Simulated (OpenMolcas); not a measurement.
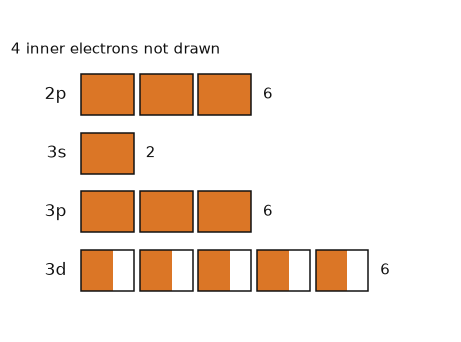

The outer shells of the leading configuration of the lowest level: a box for each of the 2l + 1 orbitals, shaded by the share of the shell that is filled, with the electron count at the right.

**Run report: Co³⁺, multiconfigurational calculation (part 1 of 2)**

- system: Co³⁺, among 6 point charges of −1.5 e at 1.97 Å, octahedron (Oh), whose field is part of the energies.
- method: state-averaged CASSCF, active space 6 electrons in the shell 3d, basis ANO-RCC-VTZP, DKH2 scalar Hamiltonian, spin-orbit coupling by RASSI with atomic mean-field integrals (OpenMolcas)

## Input file
```
&GATEWAY
Coord
1

Co 0.0 0.0 0.0
Basis=ANO-RCC-VTZP
Group=XYZ
NoMove
AngMom=0.0 0.0 0.0
AMFI
XField
3 Angstrom 0
1.970000 0.000000 0.000000 -1.500000
0.000000 1.970000 0.000000 -1.500000
0.000000 0.000000 1.970000 -1.500000
&SEWARD
&RASSCF
FileOrb=start.orb
Symmetry=1
Spin=5
nActEl=6 0 0
Inactive=3 6
Ras2=5 0
CIRoot=5 5 1
SDav=5
CIMx=300
Iter=120 100
PrWF=0.3
OrbListing=Nothing
MaxOrb=0
>>> COPY $Project.JobIph JOB001
&RASSCF
FileOrb=start.orb
Symmetry=1
Spin=3
nActEl=6 0 0
Inactive=3 6
Ras2=5 0
CIRoot=45 45 1
SDav=45
CIMx=300
Iter=120 100
PrWF=0.3
OrbListing=Nothing
MaxOrb=0
>>> COPY $Project.JobIph JOB002
&RASSCF
FileOrb=start.orb
Symmetry=1
Spin=1
nActEl=6 0 0
Inactive=3 6
Ras2=5 0
CIRoot=50 50 1
SDav=50
CIMx=300
Iter=120 100
PrWF=0.3
OrbListing=Nothing
MaxOrb=0
>>> COPY $Project.JobIph JOB003
&RASSI
NrOfJobIphs=3 5 45 50
1 2 3 4 5
1 2 3 4 5 6 7 8 9 10 11 12 13 14 15 16 17 18 19 20 21 22 23 24 25 26 27
28 29 30 31 32 33 34 35 36 37 38 39 40 41 42 43 44 45
1 2 3 4 5 6 7 8 9 10 11 12 13 14 15 16 17 18 19 20 21 22 23 24 25 26 27
28 29 30 31 32 33 34 35 36 37 38 39 40 41 42 43 44 45 46 47 48 49 50
IphNames
JOB001
JOB002
JOB003
EJob
SpinOrbit
DIPRint=1.0
SOCoupling=1000.0
Subsets=2
Property=9
'ANGMOM' 1 'ANGMOM' 2 'ANGMOM' 3 'MLTPL  1' 1 'MLTPL  1' 2 'MLTPL  1' 3
'AMFI' 1 'AMFI' 2 'AMFI' 3
SOProperty=3
'ANGMOM' 1 'ANGMOM' 2 'ANGMOM' 3
```

The file start.orb holds starting orbitals from an earlier step. A driver script formed the levels outside the program, from RASSI's spin-orbit matrix and the active-space energies, averaged over the components of each term or state.

Command:
```bash
OMP_NUM_THREADS=1 MOLCAS_MEM=1689 MOLCAS_PROJECT=a pymolcas a.inp > a.log  # once for each step of the input, in one work folder
```

## Output (extracts)
```
--- SEWARD ---
Basis set label: CO.ANO-RCC...6S5P3D2F1G.

      Electronic valence basis set:
      ------------------
      Associated Effective Charge  27.000000 au
      Associated Actual Charge     27.000000 au
      Nuclear Model: Point charge

      Shell  nPrim  nBasis  Cartesian Spherical Contaminant
         s      21       6        X
         p      15       5        X
         d      10       3                 X
         f       6       2                 X
         g       4       1                 X
                  Relativistic Douglas-Kroll-Hess integrals:
                    - DKH order of Hamiltonian: 2
                    - DKH order of Properties : 0
                  Atomic mean-field integrals
--- RASSCF ---
Wave function specifications:
      -----------------------------

      Number of closed shell electrons          18
      Number of electrons in active shells       6
      Max number of holes in RAS1 space          0
      Max nr of electrons in RAS3 space          0
      Number of inactive orbitals                9
      Number of active orbitals                  5
      Number of secondary orbitals              45
      Spin quantum number                      2.0
      State symmetry                             1
Orbital specifications:
      -----------------------

      Symmetry species                           1   2
                                                ag  au
      Frozen orbitals                            0   0
      Inactive orbitals                          3   6
      Active orbitals                            5   0
      RAS1 orbitals                              0   0
      RAS2 orbitals                              5   0
      RAS3 orbitals                              0   0
      Secondary orbitals                        22  23
      Deleted orbitals                           0   0
      Number of basis functions                 30  29
      Number of CSFs                             5
      Number of root(s) required                 5
      Iter CI   SX   CI       RASSCF       Energy    max ROT     max BLB   max BLB  Level Ln srch  Step   QN
          iter iter root      energy       change     param      element    value   shift minimum  type update
 Nr of preliminary CI iterations:   1
      Total energies have been shifted. Add                -1000.00 au
        1   1   10    0  -396.76640979    0.00E+00  -1.72E-01*   6  14 1  5.00E-01*  0.00   0.00    SX    NO
        2   1    9    0  -397.03678804   -2.70E-01*  5.61E-02    4  10 2  3.60E-01*  0.47   0.00    SX    NO
        3   1    9    0  -397.08927546   -5.25E-02* -3.04E-02    6  12 2 -1.22E-01*  0.24   0.00    SX    NO
        4   1    8    0  -397.09726462   -7.99E-03* -1.61E-02    4  10 2  7.22E-02*  0.35   0.00    SX    NO
        5   1    8    0  -397.09984989   -2.59E-03* -5.36E-03    6  12 2 -3.68E-02*  0.29   0.66    QN   YES
        6   1    6    0  -397.10077678   -9.27E-04* -8.65E-05    6  12 2 -4.57E-04*  0.31   1.01    QN   YES
        7   1    5    0  -397.10077692   -1.37E-07*  1.39E-05    8  16 1  3.28E-05   0.31   1.06    QN   YES
        8   1    4    0  -397.10077692   -2.46E-09   3.37E-06    7  15 1 -7.65E-06   0.31   1.22    QN   YES
      Convergence after  8 iterations
        9   1    4    0  -397.10077692   -1.25E-10   3.37E-06    6  15 2 -1.11E-06   0.31   1.22    QN   YES
      Natural orbitals and occupation numbers for root  1
      sym 1:   2.000000   1.000000   1.000000   1.000000   1.000000
      Natural orbitals and occupation numbers for root  2
      sym 1:   1.000000   2.000000   1.000000   1.000000   1.000000
      Natural orbitals and occupation numbers for root  3
      sym 1:   1.000000   1.000000   1.000000   2.000000   1.000000
::    RASSCF root number  1 Total energy:  -1397.10627747
::    RASSCF root number  2 Total energy:  -1397.10627747
::    RASSCF root number  3 Total energy:  -1397.10627747
::    RASSCF root number  4 Total energy:  -1397.09252610
::    RASSCF root number  5 Total energy:  -1397.09252610
--- RASSCF ---
Wave function specifications:
      -----------------------------

      Number of closed shell electrons          18
      Number of electrons in active shells       6
      Max number of holes in RAS1 space          0
      Max nr of electrons in RAS3 space          0
      Number of inactive orbitals                9
      Number of active orbitals                  5
      Number of secondary orbitals              45
      Spin quantum number                      1.0
      State symmetry                             1
Orbital specifications:
      -----------------------

      Symmetry species                           1   2
                                                ag  au
      Frozen orbitals                            0   0
      Inactive orbitals                          3   6
      Active orbitals                            5   0
      RAS1 orbitals                              0   0
      RAS2 orbitals                              5   0
      RAS3 orbitals                              0   0
      Secondary orbitals                        22  23
      Deleted orbitals                           0   0
      Number of basis functions                 30  29
      Number of CSFs                            45
      Number of root(s) required                45
      Iter CI   SX   CI       RASSCF       Energy    max ROT     max BLB   max BLB  Level Ln srch  Step   QN
          iter iter root      energy       change     param      element    value   shift minimum  type update
 Nr of preliminary CI iterations:   1
      Total energies have been shifted. Add                -1000.00 au
        1   1    6    0  -396.92164914    0.00E+00  -8.02E-03    8  16 1 -2.15E-02*  0.31   0.00    SX    NO
        2   1    8    0  -396.92232747   -6.78E-04* -2.34E-03    4  12 2 -1.85E-02*  0.29   0.00    SX    NO
        3   1    7    0  -396.92243090   -1.03E-04*  1.69E-03    4  12 2  6.31E-03*  0.30   0.00    SX    NO
        4   1    7    0  -396.92245827   -2.74E-05* -8.43E-04    4  12 2 -4.25E-03*  0.29   0.00    SX    NO
        5   1    7    0  -396.92246622   -7.95E-06*  3.09E-04    4  12 2  2.16E-03*  0.29   0.65    QN   YES
        6   1    5    0  -396.92246964   -3.42E-06* -3.22E-06    4  12 2 -1.83E-05   0.29   1.00    QN   YES
        7   1    4    0  -396.92246964   -5.05E-10   7.10E-07    4  12 2 -5.35E-06   0.29   1.26    QN   YES
      Convergence after  7 iterations
        8   1    4    0  -396.92246964   -2.23E-11   7.10E-07    8  16 1  5.75E-08   0.29   1.26    QN   YES
      Natural orbitals and occupation numbers for root  1
      sym 1:   1.711868   1.389066   0.606853   1.519011   0.773203
      Natural orbitals and occupation numbers for root  2
      sym 1:   1.600769   1.304508   0.498382   1.711066   0.885275
      Natural orbitals and occupation numbers for root  3
      sym 1:   1.714013   1.292086   0.898928   1.609078   0.485895
::    RASSCF root number  1 Total energy:  -1396.99401720
::    RASSCF root number  2 Total energy:  -1396.99401720
::    RASSCF root number  3 Total energy:  -1396.99401720
::    RASSCF root number  4 Total energy:  -1396.98960458
::    RASSCF root number  5 Total energy:  -1396.98960458
::    RASSCF root number  6 Total energy:  -1396.98960458
::    RASSCF root number  7 Total energy:  -1396.98389319
::    RASSCF root number  8 Total energy:  -1396.98389319
::    RASSCF root number  9 Total energy:  -1396.98389319
::    RASSCF root number 10 Total energy:  -1396.98062489
::    RASSCF root number 11 Total energy:  -1396.98062489
::    RASSCF root number 12 Total energy:  -1396.97294112
::    RASSCF root number 13 Total energy:  -1396.97294112
::    RASSCF root number 14 Total energy:  -1396.97294112
::    RASSCF root number 15 Total energy:  -1396.96738771
::    RASSCF root number 16 Total energy:  -1396.96738771
::    RASSCF root number 17 Total energy:  -1396.96738771
::    RASSCF root number 18 Total energy:  -1396.96324714
::    RASSCF root number 19 Total energy:  -1396.96324714
::    RASSCF root number 20 Total energy:  -1396.96324714
::    RASSCF root number 21 Total energy:  -1396.96314764
::    RASSCF root number 22 Total energy:  -1396.95871876
::    RASSCF root number 23 Total energy:  -1396.95871876
::    RASSCF root number 24 Total energy:  -1396.95871876
::    RASSCF root number 25 Total energy:  -1396.95266065
::    RASSCF root number 26 Total energy:  -1396.95266065
::    RASSCF root number 27 Total energy:  -1396.94688154
::    RASSCF root number 28 Total energy:  -1396.94650416
::    RASSCF root number 29 Total energy:  -1396.94650416
::    RASSCF root number 30 Total energy:  -1396.94650416
--- RASSCF ---
Wave function specifications:
      -----------------------------

      Number of closed shell electrons          18
      Number of electrons in active shells       6
      Max number of holes in RAS1 space          0
      Max nr of electrons in RAS3 space          0
      Number of inactive orbitals                9
      Number of active orbitals                  5
      Number of secondary orbitals              45
      Spin quantum number                      0.0
      State symmetry                             1
Orbital specifications:
      -----------------------

      Symmetry species                           1   2
                                                ag  au
      Frozen orbitals                            0   0
      Inactive orbitals                          3   6
      Active orbitals                            5   0
      RAS1 orbitals                              0   0
      RAS2 orbitals                              5   0
      RAS3 orbitals                              0   0
      Secondary orbitals                        22  23
      Deleted orbitals                           0   0
      Number of basis functions                 30  29
      Number of CSFs                            50
      Number of root(s) required                50
      Iter CI   SX   CI       RASSCF       Energy    max ROT     max BLB   max BLB  Level Ln srch  Step   QN
          iter iter root      energy       change     param      element    value   shift minimum  type update
 Nr of preliminary CI iterations:   1
      Total energies have been shifted. Add                -1000.00 au
        1   1    7    0  -396.83372468    0.00E+00   3.85E-03    6  14 1 -9.45E-03*  0.29   0.00    SX    NO
        2   1    8    0  -396.83389101   -1.66E-04*  1.20E-03    6  10 2 -9.26E-03*  0.28   0.00    SX    NO
        3   1    7    0  -396.83391743   -2.64E-05* -8.56E-04    6  10 2  3.29E-03*  0.28   0.00    SX    NO
        4   1    7    0  -396.83392465   -7.23E-06*  4.36E-04    6  10 2 -2.21E-03*  0.28   0.00    SX    NO
        5   1    7    0  -396.83392684   -2.18E-06* -1.61E-04    6  10 2  1.15E-03*  0.28   0.64    QN   YES
        6   1    4    0  -396.83392781   -9.78E-07*  1.54E-06    6  10 2 -9.50E-06   0.28   1.00    QN   YES
        7   1    3    0  -396.83392781   -1.05E-10   3.41E-07    6  10 2 -2.46E-06   0.28   1.29    QN   YES
      Convergence after  7 iterations
        8   1    3    0  -396.83392781   -4.55E-12   3.41E-07    6   7 2 -1.25E-07   0.28   1.29    QN   YES
      Natural orbitals and occupation numbers for root  1
      sym 1:   1.864121   0.203819   0.203819   1.864121   1.864121
      Natural orbitals and occupation numbers for root  2
      sym 1:   1.663356   0.408784   0.778595   1.908417   1.240847
      Natural orbitals and occupation numbers for root  3
      sym 1:   1.030360   1.876015   0.214106   1.906051   0.973469
::    RASSCF root number  1 Total energy:  -1396.94531586
::    RASSCF root number  2 Total energy:  -1396.93853314
::    RASSCF root number  3 Total energy:  -1396.93853314
::    RASSCF root number  4 Total energy:  -1396.93853314
::    RASSCF root number  5 Total energy:  -1396.93193575
::    RASSCF root number  6 Total energy:  -1396.93193575
::    RASSCF root number  7 Total energy:  -1396.93193575
::    RASSCF root number  8 Total energy:  -1396.92436241
::    RASSCF root number  9 Total energy:  -1396.92436241
::    RASSCF root number 10 Total energy:  -1396.92221341
::    RASSCF root number 11 Total energy:  -1396.92114786
::    RASSCF root number 12 Total energy:  -1396.92105516
::    RASSCF root number 13 Total energy:  -1396.92105516
::    RASSCF root number 14 Total energy:  -1396.92105516
::    RASSCF root number 15 Total energy:  -1396.91785450
::    RASSCF root number 16 Total energy:  -1396.91785450
::    RASSCF root number 17 Total energy:  -1396.91785450
::    RASSCF root number 18 Total energy:  -1396.91345071
::    RASSCF root number 19 Total energy:  -1396.91345071
::    RASSCF root number 20 Total energy:  -1396.90696659
::    RASSCF root number 21 Total energy:  -1396.90696659
::    RASSCF root number 22 Total energy:  -1396.90696659
::    RASSCF root number 23 Total energy:  -1396.88386594
::    RASSCF root number 24 Total energy:  -1396.87647771
::    RASSCF root number 25 Total energy:  -1396.87647771
::    RASSCF root number 26 Total energy:  -1396.87647771
::    RASSCF root number 27 Total energy:  -1396.86429035
::    RASSCF root number 28 Total energy:  -1396.86429035
::    RASSCF root number 29 Total energy:  -1396.83748141
::    RASSCF root number 30 Total energy:  -1396.83496196
```

(Continued in part 2.) Outcome of the run: converged.

Timing: the OpenMolcas run behind this needed 23 s (wall time) on one thread of Arm Neoverse V1. The host was shared, so the time is rough.
